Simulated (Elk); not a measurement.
## MnAu4: spin-resolved bands and density of states

Wanted: the exchange-split electronic structure of MnAu4.

Method: PBE; all-electron APW+lo, Dirac cores, scalar-relativistic bands, in Elk 11.2.3 (patched build).

### Step 1. Set-up

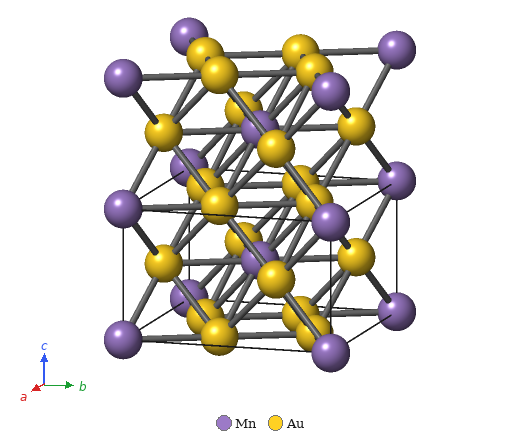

The starting structure, seen slightly off an axis (manganese light purple, gold yellow). 1×1×2 cells are drawn. This picture shows the conventional cell, with its axes. Some periodic images of atoms are drawn too.

The cell comes from a database of computed structures and need not be the stable phase.

### Step 2. Ground-state run

Bands and densities of states are read from a converged potential, so the magnetic state comes first.

This is the lowest of the starts that converged (ferro +).

The last three numbers of an atom's line are a seed field in its sphere. It points against the wanted moment and shrinks by the factor reducebf each loop.

Contents of elk.in:

```
tasks
  0
  33
  73

xctype
  20

rgkmax
  7.0

nempty
  8

swidth
  0.003675

reducebf
  0.5

epsengy
  1e-05

maxscl
  100

lmaxi
  3

spinpol
  .true.

sppath
  './'

avec
  -6.17047858567 6.17047858567 3.78145286432
  6.17047858567 -6.17047858567 3.78145286432
  6.17047858567 6.17047858567 -3.78145286432

atoms
  2
  'Mn.in'
  1
  0.0000000000 0.0000000000 0.0000000000   0.000000 0.000000 -0.175000
  'Au.in'
  4
  0.6015449600 0.7953882600 0.3969332300   0.000000 0.000000 0.000000
  0.7953882600 0.3984550400 0.1938433000   0.000000 0.000000 0.000000
  0.2046117400 0.6015449600 0.8061567000   0.000000 0.000000 0.000000
  0.3984550400 0.2046117400 0.6030667700   0.000000 0.000000 0.000000

ngridk
  14 14 14

plot3d
  0 0 0
  1 0 0
  0 1 0
  0 0 1
  26 26 26
```

Launch:

```
$ OMP_NUM_THREADS=16 elk
```

Numbers of over 12 decimals in the logs are rounded to 6 here.

The program printed:

```text
Warning(init1): few empty states an atom for a second variation :    8.000000000
 they are its basis, with spin, DFT+U, afieldc (12 by default), in Hartree-Fock and RDMFT; 30 and more for pressures
Warning(gndstate): core states of species 2 leak from the muffin-tin :   0.2013592403E-03

--- INFO.OUT ---
┌─────────────────────────┐
│ Elk code version 11.2.3 │
└─────────────────────────┘

All units are atomic (Hartree, Bohr, etc.)

┌─────────────────────────────────────────────────┐
│ Ground-state run starting from atomic densities │
└─────────────────────────────────────────────────┘

Lattice vectors :
  -6.170478586       6.170478586       3.781452864
   6.170478586      -6.170478586       3.781452864
   6.170478586       6.170478586      -3.781452864

Species : 1 (Mn)
 parameters loaded from : Mn.in
 name : manganese
 nuclear charge    :   -25.00000000
 electronic charge :    25.00000000
 atomic mass :    100145.9370
 muffin-tin radius :    2.400000000
 number of radial points in muffin-tin :    993
 inner part over the whole radius :   0.9953723401E-02
 number on inner part of muffin-tin    :    700
 approximate nuclear radius :   0.7074591925E-04
 number of mesh points to nuclear radius :    330
 atomic positions (lattice), magnetic fields (Cartesian) :
  1 :   0.00000000  0.00000000  0.00000000    0.00000000  0.00000000 -0.17500000

Species : 2 (Au)
 parameters loaded from : Au.in
 name : gold
 nuclear charge    :   -79.00000000
 electronic charge :    79.00000000
 atomic mass :    359048.0562
 muffin-tin radius :    2.666673100
 number of radial points in muffin-tin :   1393
 inner part over the whole radius :   0.9949535522E-02
 number on inner part of muffin-tin    :    999
 approximate nuclear radius :   0.1033733540E-03
 number of mesh points to nuclear radius :    525
 atomic positions (lattice), magnetic fields (Cartesian) :
  1 :  -0.39845504 -0.20461174  0.39693323    0.00000000  0.00000000  0.00000000
  2 :  -0.20461174  0.39845504  0.19384330    0.00000000  0.00000000  0.00000000
  3 :   0.20461174 -0.39845504 -0.19384330    0.00000000  0.00000000  0.00000000
  4 :   0.39845504  0.20461174 -0.39693323    0.00000000  0.00000000  0.00000000

Total number of atoms per unit cell :    5
Total muffin-tin volume :    375.6356295
 ratio of muffin-tin to unit cell volume :   0.6522444576

Spin treatment :
 spin-polarised
 global magnetic field (Cartesian) :    0.000000000       0.000000000       0.000000000
 collinear magnetisation in z-direction

Number of Bravais lattice symmetries :   16
Number of crystal symmetries         :    8
Crystal has inversion symmetry
Real symmetric eigensolver will be used

k-point grid :     14    14    14
k-point offset :    0.000000000       0.000000000       0.000000000
k-point set is reduced with full crystal symmetry group
Total number of k-points :      376

Muffin-tin radius times maximum |G+k| :    7.000000000
 using average radius
Maximum |G+k| for APW functions       :    2.678566153
Maximum (1/2)|G+k|²                   :    3.587358318
Maximum |G| for potential and density :    12.00000000
Constant for pseudocharge density :    8
 order of it for each species :   15  15
 order of it for pair densities of each species (exact exchange by exxq0 0: 15) :    7  10
Radial integration step length :    1

G-vector grid sizes :     40    40    40
Number of G-vectors :    16819

Maximum angular momentum used for
 APW functions            :    8
 outer part of muffin-tin :    6
 inner part of muffin-tin :    3

Number of empty states         :     40
Total number of valence states :    220
Total number of core states    :    202

Third-order local-orbitals added for an l without core states : T
Total number of local-orbitals :    175

Exchange-correlation functional :     20     0     0
 Perdew-Burke-Ernzerhof, Phys. Rev. Lett. 77, 3865 (1996)
 gradient requirement :    1
 generalised gradient approximation (GGA)

Smearing type :    3
 Fermi-Dirac
Smearing width :   0.3675000000E-02
Effective electronic temperature (K) :    1160.473216

Mixing type :    3
 Broyden mixing, J. Phys. A: Math. Gen. 17, L317 (1984)

Kohn-Sham potential initialised from atomic data

┌──────────────────────────────┐
│ Self-consistent loop started │
└──────────────────────────────┘

┌─────────────────┐
│ Loop number : 1 │
└─────────────────┘

Energies :
 Fermi                       :     0.122047
 sum of occupied eigenvalues :     -47573.125340518
 electron kinetic            :      88691.785926241
 core electron kinetic       :      85069.942669744
 Coulomb                     :     -164527.65565073
 Coulomb potential           :     -134364.46974173
 nuclear-nuclear             :     -7239.6666776736
 electron-nuclear            :     -180393.34085950
 Hartree                     :      23105.351886439
 Madelung                    :     -97345.420779867
 xc potential                :     -1900.3490360896
 xc effective B-field        :    -0.68599719496458E-01
 external B-field            :      0.000000
 exchange                    :     -1492.3713452355
 correlation                 :     -20.596749953518
 electron entropic           :    -0.77810559702748E-02
 total energy                :     -77348.845600738
 (external B-field energy excluded from total)

Density of states at Fermi energy :    174.9096339
 (states/Hartree/unit cell)

Estimated indirect band gap :   0.2464023521E-04
 from k-point 219 to k-point 83
Estimated direct band gap   :   0.3832254378E-03
 at k-point 270

Charges :
 core                        :    202.0000000
 valence                     :    139.0000000
 interstitial                :    6.246647101
 muffin-tins (core leakage)
  species : 1 (Mn)
   atom 1                    :    25.83136721     ( -0.2246776525E-06)
  species : 2 (Au)
   atom 1                    :    77.23049642     (  0.2220388454E-03)
   atom 2                    :    77.23049642     (  0.2220388454E-03)
   atom 3                    :    77.23049642     (  0.2220388454E-03)
   atom 4                    :    77.23049642     (  0.2220388454E-03)
 total in muffin-tins        :    334.7533529
 total calculated charge     :    340.9967671
 total charge                :    341.0000000
 error                       :   0.3232898586E-02

Moments :
 interstitial                :  -0.4605432760E-01
 muffin-tins
  species : 1 (Mn)
   atom 1                    :    1.918093113
  species : 2 (Au)
   atom 1                    :   0.1063318162
   atom 2                    :   0.1063318162
   atom 3                    :   0.1063318162
   atom 4                    :   0.1063318162
 total in muffin-tins        :    2.343420377
 total moment                :    2.297366050

[... earlier loops left out ...]

┌──────────────────┐
│ Loop number : 19 │
└──────────────────┘

Energies :
 Fermi                       :     0.295627
 sum of occupied eigenvalues :     -47543.705329774
 electron kinetic            :      88724.580406364
 core electron kinetic       :      85070.797615076
 Coulomb                     :     -164560.42045046
 Coulomb potential           :     -134286.84169368
 nuclear-nuclear             :     -7239.6666776736
 electron-nuclear            :     -180538.54089091
 Hartree                     :      23217.787118116
 Madelung                    :     -97416.999603624
 xc potential                :     -1981.1468845932
 xc effective B-field        :    -0.297158
 external B-field            :      0.000000
 exchange                    :     -1493.8575335294
 correlation                 :     -20.594312904066
 electron entropic           :    -0.19444692930577E-02
 total energy                :     -77350.293835003
 (external B-field energy excluded from total)

Density of states at Fermi energy :    43.87508526
 (states/Hartree/unit cell)

Estimated indirect band gap :   0.1030872152E-03
 from k-point 199 to k-point 211
Estimated direct band gap   :   0.2814405230E-02
 at k-point 211

Charges :
 core                        :    202.0000000
 valence                     :    139.0000000
 interstitial                :    5.621148500
 muffin-tins (core leakage)
  species : 1 (Mn)
   atom 1                    :    23.55065707     ( -0.2246776845E-06)
  species : 2 (Au)
   atom 1                    :    77.95704861     (  0.2013592403E-03)
   atom 2                    :    77.95704861     (  0.2013592403E-03)
   atom 3                    :    77.95704861     (  0.2013592403E-03)
   atom 4                    :    77.95704861     (  0.2013592403E-03)
 total in muffin-tins        :    335.3788515
 total calculated charge     :    340.9969443
 total charge                :    341.0000000
 error                       :   0.3055716796E-02

Moments :
 interstitial                :   0.1119766638
 muffin-tins
  species : 1 (Mn)
   atom 1                    :    3.977555603
  species : 2 (Au)
   atom 1                    :   0.1443328676E-01
   atom 2                    :   0.1443328676E-01
   atom 3                    :   0.1443328676E-01
   atom 4                    :   0.1443328676E-01
 total in muffin-tins        :    4.035288750
 total moment                :    4.147265413

┌──────────────────────────────┐
│ Self-consistent loop stopped │
└──────────────────────────────┘

Warning : core states of species 2 leak from the muffin-tin :   0.2013592403E-03

Wrote STATE.OUT
```

Run time: 26 min. Hardware: 16 threads of Arm Neoverse V2, shared host; peak memory 3.8 GiB.

Spin moment in the muffin-tin sphere by atom:

```
atom  spin moment in the muffin-tin sphere (μB)
 Mn1                                       3.98
 Au2                                       0.01
 Au3                                       0.01
 Au4                                       0.01
 Au5                                       0.01
```

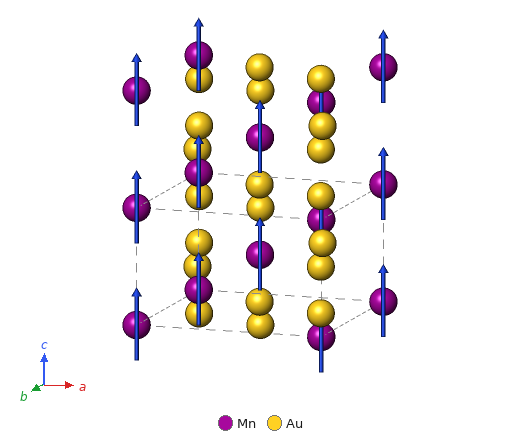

Spin moment in the muffin-tin sphere as arrows, the longest 3.98 μB. Up and down stand for the sign. Arrows give size and sign along the axis of quantisation, drawn up and down the page. 1×1×2 conventional cells are drawn. Some periodic images of atoms are drawn too.

Read from the output:

- density of states at the Fermi level: 1.612 states/eV/cell
- moment between the spheres: 0.1120 μB
- magnetization: 4.147 μB
- final state: ferromagnetic

### Step 3. Levels along a path and on the mesh

The potential is kept. Point names follow a standard table for this cell's lattice and can differ from other conventions. The density of states is interpolated from the levels on the mesh (so its value at the Fermi level can differ from the smeared one of the ground-state run), and the bands are solved anew along a path of special points.

Changes to elk.in since step 2:

```diff
@@ -1,5 +1,5 @@
 tasks
-  0
-  33
-  73
+  10
+  20
+  15
 
@@ -44,3 +44,3 @@
   1
-  0.0000000000 0.0000000000 0.0000000000   0.000000 0.000000 -0.175000
+  0.0000000000 0.0000000000 0.0000000000   0.000000 0.000000 -0.000175
   'Au.in'
@@ -55,7 +55,14 @@
 
-plot3d
-  0 0 0
-  1 0 0
-  0 1 0
-  0 0 1
-  26 26 26
+wplot
+  300 60 1
+  -0.35000 0.25000
+
+plot1d
+  7 84
+  0.00000000 0.00000000 0.00000000
+  -0.50000000 0.50000000 0.00000000
+  -0.50000000 0.50000000 0.50000000
+  0.00000000 0.00000000 0.00000000
+  -0.34389008 -0.34389008 0.34389008
+  -0.65610992 0.34389008 0.65610992
+  -0.50000000 0.50000000 0.50000000
```

Launch:

```
$ OMP_NUM_THREADS=16 elk
```

The program printed:

```text
┌─────────────────────────────────┐
│ Elk code version 11.2.3 started │
└─────────────────────────────────┘

Info(readinput): the functional depends on the density's gradient
 muffin-tin radial points multiplied by    2.00000
 (not where nrmtscf is given)

┌───────────────────┐
│ Current task : 10 │
└───────────────────┘
Info(checkmt): changed muffin-tin radius of species 2 (Au) from   2.8000 to   2.6667

Info(writedos):
 Total density of states written to TDOS.OUT

 Partial density of states written to PDOS_Sss_Aaaaa.OUT
 for all species and atoms

 Spin-quantisation axis :    0.000000000       0.000000000       1.000000000

 Eigenvalues of a random matrix symmetrised with the site
 symmetries in the Yₗₘ basis written to ELMIREP.OUT for all
 species and atoms. Degenerate eigenvalues correspond to
 irreducible representations of each site symmetry group

 Interstitial density of states written to IDOS.OUT

 Fermi energy is at zero in plots

 DOS units are states/Hartree/unit cell

┌───────────────────┐
│ Current task : 20 │
└───────────────────┘

Info(bandstr):
 Band structure plot written to BAND.OUT

 Fermi energy is at zero in plot

 Vertex location lines written to BANDLINES.OUT

┌───────────────────┐
│ Current task : 15 │
└───────────────────┘

Warning(init1): few empty states an atom for a second variation :    8.000000000
 they are its basis, with spin, DFT+U, afieldc (12 by default), in Hartree-Fock and RDMFT; 30 and more for pressures

Info(writelsj):
 muffin-tin L, S and J expectation values written to LSJ.OUT

┌──────────────────┐
│ Elk code stopped │
└──────────────────┘
```

Run time: 15 min. Hardware: 16 threads; peak memory 4.2 GiB.

The electronic bands at the labelled points (eV, zero at the Fermi level; # counts the bands kept):

| point | up #27 | up #28 | up #29 | up #30 | down #22 | down #23 | down #24 | down #25 |
| --- | --- | --- | --- | --- | --- | --- | --- | --- |
| Γ | 1.08 | 1.64 | 1.64 | 2.34 | -1.55 | 0.55 | 1.10 | 1.25 |
| X | -1.52 | 0.72 | 3.11 | 3.15 | -2.17 | 0.67 | 0.90 | 0.93 |
| M | -1.58 | -1.58 | -1.48 | 1.26 | -2.05 | -1.75 | -1.75 | 1.44 |
| Γ | 1.08 | 1.64 | 1.64 | 2.34 | -1.55 | 0.55 | 1.10 | 1.25 |
| Z | -0.88 | -0.88 | -0.83 | -0.62 | -1.56 | -1.48 | -1.48 | -0.31 |
| Z0 | -0.88 | -0.88 | -0.83 | -0.62 | -1.56 | -1.48 | -1.48 | -0.31 |
| M | -1.58 | -1.58 | -1.48 | 1.26 | -2.05 | -1.75 | -1.75 | 1.44 |

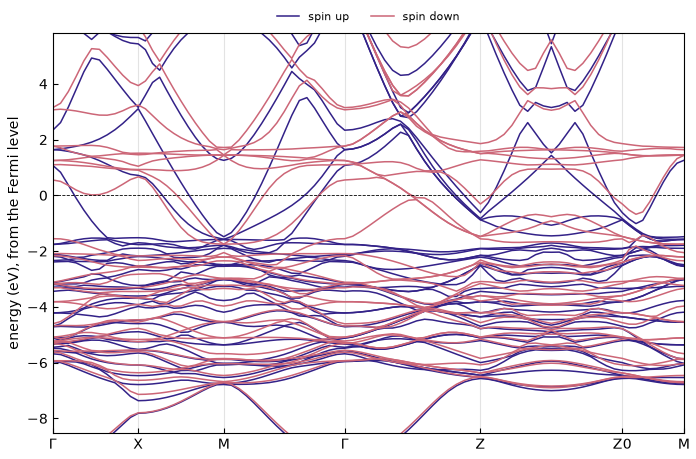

Electronic bands along the path; the two colours are the two spins.

The density of states has structure finer than the step of the table below, so its rows give means over 1 eV, whole bins alone (the curve runs from -9.52 to 6.75 eV). Peaks (eV: height): up -4.6: 6.21, -3.3: 7.11, -2.3: 6.29, -1.9: 7.32; down -6.0: 5.76, -4.5: 6.02, -3.0: 6.25, 1.4: 6.30; Mn1 d up -1.9: 3.82; Mn1 d down 1.4: 4.81; Au2 d up -5.1: 1.00, -4.6: 1.23, -3.3: 1.31, -2.3: 0.945.

The density of states by energy, zero at the Fermi level; means over each step; values in states/eV/cell:

| energy (eV) | up | down | Mn1 d up | Mn1 d down | Au2 d up | Au2 d down |
| --- | --- | --- | --- | --- | --- | --- |
| -9 | 0.161 | 0.137 | 1.0e-4 | 2.9e-5 | 3.6e-4 | 3.2e-4 |
| -8 | 0.381 | 0.371 | 0.00161 | 6.3e-4 | 0.00628 | 0.00606 |
| -7 | 1.52 | 1.31 | 0.0331 | 0.00955 | 0.167 | 0.137 |
| -6 | 4.36 | 4.32 | 0.148 | 0.0405 | 0.775 | 0.792 |
| -5 | 4.70 | 4.49 | 0.177 | 0.0342 | 0.925 | 0.913 |
| -4 | 5.06 | 4.76 | 0.460 | 0.0547 | 0.962 | 0.999 |
| -3 | 4.79 | 4.43 | 0.999 | 0.0652 | 0.813 | 0.971 |
| -2 | 5.35 | 2.09 | 2.34 | 0.0372 | 0.673 | 0.440 |
| -1 | 0.853 | 1.06 | 0.241 | 0.160 | 0.0829 | 0.104 |
| 0 | 0.737 | 0.853 | 0.105 | 0.273 | 0.0628 | 0.0459 |
| 1 | 0.740 | 3.09 | 0.0686 | 2.15 | 0.0518 | 0.0976 |
| 2 | 0.600 | 1.85 | 0.0378 | 1.06 | 0.0364 | 0.0660 |
| 3 | 0.735 | 0.748 | 0.0386 | 0.259 | 0.0400 | 0.0274 |
| 4 | 0.777 | 0.911 | 0.0329 | 0.191 | 0.0378 | 0.0351 |
| 5 | 0.845 | 0.858 | 0.0281 | 0.102 | 0.0342 | 0.0319 |
| 6 | 0.820 | 0.815 | 0.0239 | 0.0615 | 0.0295 | 0.0279 |

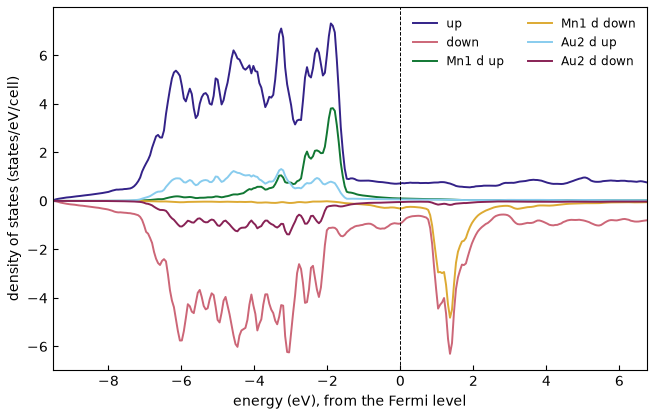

Density of states against energy. Down spins are drawn negative.

### Step 4. Results

```json
{
  "state": "ferromagnetic",
  "largest moment": "3.98 μB"
}
```

What this shows: Right at the Fermi level (the table gives means over its steps) the density of states is 0.72 states/eV a cell for spin up and 0.94 for spin down. Within the window shown, the centres of the Mn1 d states of the two spins lie 3.6 eV apart, a rough measure of the splitting of the spins. The state is the lowest of the starts that converged; no opposed start was among them. These are Kohn–Sham levels without spin–orbit coupling.

[Logs and program files are shortened in this print: banners, set-up blocks, solver, clock and traceback lines can be left out without a mark of their own.]

[Logs are printed without paths, hosts, clocks, repeated set-up lines and the standing remarks that a program may print on its own settings, such as how far it seeks lower states.]

[Hosts, paths, dates, database ids (printed as entryN), source tags and the programs' standing remarks are cut or masked in the printed files.]

[Where a cell is said to come from a database of computed structures, the database is the Materials Project.]
